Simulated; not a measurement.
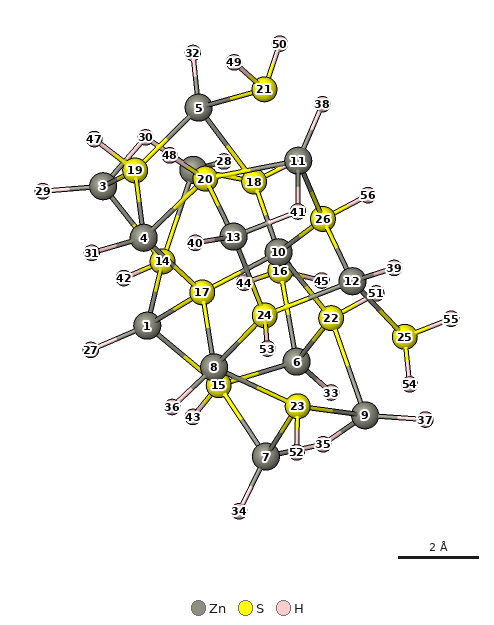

The structure (ball-and-stick view, seen at an oblique angle; atoms are numbered from 1 in the order of the input). Sticks mark near contacts. Bond lengths as drawn: H–S 1.36 to 1.37 Å, H–Zn 1.55 to 1.75 Å and S–Zn 2.29 to 2.65 Å.

## Run report: Zn₁₃H₃₀S₁₃ (charge +1), single-point calculation

Zn₁₃H₃₀S₁₃ (Zn13S13 zinc blende bond sphere), charge +1, multiplicity 2, computed with UKS r2SCANh-D4/def2-TZVP.

The geometry comes from this level: PBE-D4/def2-SVP.

Input:
```yaml
crystal:
  periodic: [false, false, false]
  atoms:
    - {symbol: Zn, position_ang: [-2.439060, -2.176609, -0.321044]}
    - {symbol: Zn, position_ang: [-3.111518, 1.578596, -3.326412]}
    - {symbol: Zn, position_ang: [-4.686633, 0.850120, -1.231845]}
    - {symbol: Zn, position_ang: [-2.175482, 0.324589, 2.439799]}
    - {symbol: Zn, position_ang: [-2.488399, 3.495906, -0.635349]}
    - {symbol: Zn, position_ang: [0.633462, -2.489397, -3.495059]}
    - {symbol: Zn, position_ang: [1.232259, -4.686889, -0.849555]}
    - {symbol: Zn, position_ang: [0.324202, -2.438203, 2.178431]}
    - {symbol: Zn, position_ang: [3.326066, -3.111250, -1.580158]}
    - {symbol: Zn, position_ang: [0.478343, 0.478262, -0.479001]}
    - {symbol: Zn, position_ang: [1.581799, 3.328661, 3.107421]}
    - {symbol: Zn, position_ang: [3.497184, 0.636547, 2.486719]}
    - {symbol: Zn, position_ang: [0.852729, 1.236100, 4.684807]}
    - {symbol: S, position_ang: [-3.032760, -0.743360, -2.260723]}
    - {symbol: S, position_ang: [-0.675222, -3.349978, -1.695475]}
    - {symbol: S, position_ang: [-0.647887, -0.490463, -4.545170]}
    - {symbol: S, position_ang: [-0.842849, -0.843136, 0.844549]}
    - {symbol: S, position_ang: [-0.981200, 1.890245, -1.780375]}
    - {symbol: S, position_ang: [-3.349046, 1.697293, 0.674654]}
    - {symbol: S, position_ang: [-0.740792, 2.264119, 3.030595]}
    - {symbol: S, position_ang: [-0.488124, 4.546370, 0.643305]}
    - {symbol: S, position_ang: [1.779452, -0.981233, -1.891218]}
    - {symbol: S, position_ang: [2.261766, -3.032390, 0.742839]}
    - {symbol: S, position_ang: [1.698540, -0.672457, 3.348742]}
    - {symbol: S, position_ang: [4.546156, -0.647336, 0.489264]}
    - {symbol: S, position_ang: [1.891800, 1.780180, 0.978387]}
    - {symbol: H, position_ang: [-3.577926, -3.073305, 0.247685]}
    - {symbol: H, position_ang: [-2.845615, 1.791033, -4.843613]}
    - {symbol: H, position_ang: [-6.148781, 0.358779, -1.014175]}
    - {symbol: H, position_ang: [-4.183590, 2.208312, -2.211186]}
    - {symbol: H, position_ang: [-3.071628, -0.242436, 3.579956]}
    - {symbol: H, position_ang: [-3.178191, 4.714536, -1.327365]}
    - {symbol: H, position_ang: [1.324860, -3.179022, -4.714131]}
    - {symbol: H, position_ang: [1.015496, -6.149147, -0.358065]}
    - {symbol: H, position_ang: [2.210487, -4.183664, -2.208551]}
    - {symbol: H, position_ang: [-0.243610, -3.576198, 3.076832]}
    - {symbol: H, position_ang: [4.843209, -2.845325, -1.793573]}
    - {symbol: H, position_ang: [1.794176, 4.845580, 2.840401]}
    - {symbol: H, position_ang: [4.716654, 1.328888, 3.174597]}
    - {symbol: H, position_ang: [0.361356, 1.020085, 6.147225]}
    - {symbol: H, position_ang: [2.211286, 2.214209, 4.180346]}
    - {symbol: H, position_ang: [-4.083115, -1.471526, -2.732827]}
    - {symbol: H, position_ang: [-1.344039, -4.378590, -2.285247]}
    - {symbol: H, position_ang: [-1.706599, -1.102512, -5.142425]}
    - {symbol: H, position_ang: [0.120566, -0.605926, -5.673092]}
    - {symbol: H, position_ang: [-0.173125, 2.658730, -2.560247]}
    - {symbol: H, position_ang: [-4.377433, 2.287743, 1.343217]}
    - {symbol: H, position_ang: [-1.468986, 2.737921, 4.080173]}
    - {symbol: H, position_ang: [-1.098518, 5.146546, 1.701397]}
    - {symbol: H, position_ang: [-0.602166, 5.673132, -0.126983]}
    - {symbol: H, position_ang: [2.558262, -0.173113, -2.660751]}
    - {symbol: H, position_ang: [2.735127, -4.082118, 1.471108]}
    - {symbol: H, position_ang: [2.288714, -1.339984, 4.377956]}
    - {symbol: H, position_ang: [5.143273, -1.705762, 1.101926]}
    - {symbol: H, position_ang: [5.674795, 0.120172, 0.602302]}
    - {symbol: H, position_ang: [2.660248, 2.558714, 0.168989]}
basis:
  gaussian: {orbitals: def2-TZVP, fitting: {mean_field: def2-universal-jkfit}, initial_orbitals: start.molden}
total_charge: 1
magnetization: {spin_polarized: true, initial_magnetization: 1}
hamiltonian: {xc: {name: r2SCANh}, dispersion: d4}
scf: {omitted_lower_state_checks: [starts]}
output: {orbitals: {seedname: orbitals}}
```

Hardware: 11 CPU threads, shared host.

Run as:
```bash
dft run in.yaml --threads 11 --pin off --events-out ev --progress --plain --max-ram 166912MiB --backend cuda --devices 0, --max-vram 75GiB
```

What the program printed:
```
Functional definition: r2SCANh
  name "r2SCANh"
  cite "Bursch, Neugebauer, Ehlert & Grimme, J. Chem. Phys. 156, 134105 (2022) doi:10.1063/5.0086040"
  cite "Furness, Kaplan, Ning, Perdew & Sun, J. Phys. Chem. Lett. 11, 8208 (2020) doi:10.1021/acs.jpclett.0c02405"
  cite "Furness, Kaplan, Ning, Perdew & Sun, J. Phys. Chem. Lett. 11, 9248 (2020) doi:10.1021/acs.jpclett.0c03077"
  parent r2scan
  parameter a = 0.1
  parameter k0 = 0.174
  parameter k1 = 0.065
  parameter a1 = 4.9479
  exchange = (1 - a)*r2scan_x(k0 = k0, k1 = k1, a1 = a1) + a*exact_x
  correlation = r2scan_c
these checks for a lower state are left out or cut short: starts
5636 factors; integrals over basis functions are off by at most 5.4e-1 eV
mean field evaluation 1: about -770798.2893 eV, gradient 1.5e1 eV
mean field evaluation 2: about -770798.4980 eV, gradient 3.3e-1 eV
mean field evaluation 4: about -770798.4428 eV, gradient 1.1e-1 eV
mean field evaluation 8: about -770798.4430 eV, gradient 1.4e-3 eV
mean field evaluation 16: about -770798.4430 eV, gradient 1.8e-5 eV
mean field -770798.44301552 eV, -28326.3203148708 hartree, gradient 8.0e-6 eV, S^2 0.753778; 0 other end points of the search recorded, 0 dependent functions left out
reference -770798.44307250 eV, -28326.3203169646 hartree; 314, 313 occupied and 971, 972 virtual orbitals, 5636 factors
Total energy: -770799.92260625 eV, -28326.3746888269 hartree
Checks for a lower state left out: starts
```

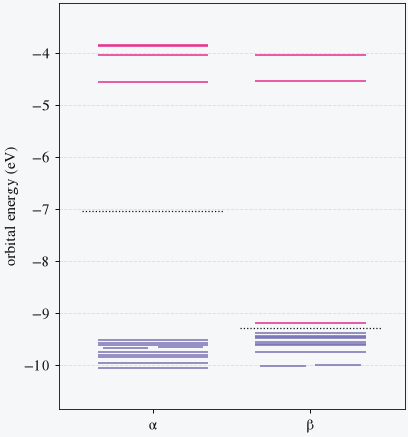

Orbital energies near the frontier for α and β spins; the dotted line parts filled from empty levels, and levels within 0.02 eV of each other stand side by side. α: highest filled −9.51 eV, lowest empty −4.57 eV, 4.94 eV apart; β: highest filled −9.38 eV, lowest empty −9.20 eV, 0.18 eV apart.

Key numbers:

```csv
quantity,value
outcome,converged
total energy,−770799.9226 eV
mean-field energy,−770798.4431 eV
dispersion energy,−1.4795 eV
⟨S²⟩,0.754
SCF solution under orbital rotations,stable
HOMO (either spin),−9.38 eV
LUMO (either spin),−9.20 eV
wall time,63 s (CPU time 96 s)
peak memory,2.9 GiB
```

Hardware used: one NVIDIA H100 GPU, with 11 threads of AMD EPYC 7R13. The machine was shared, and the program was a development build.
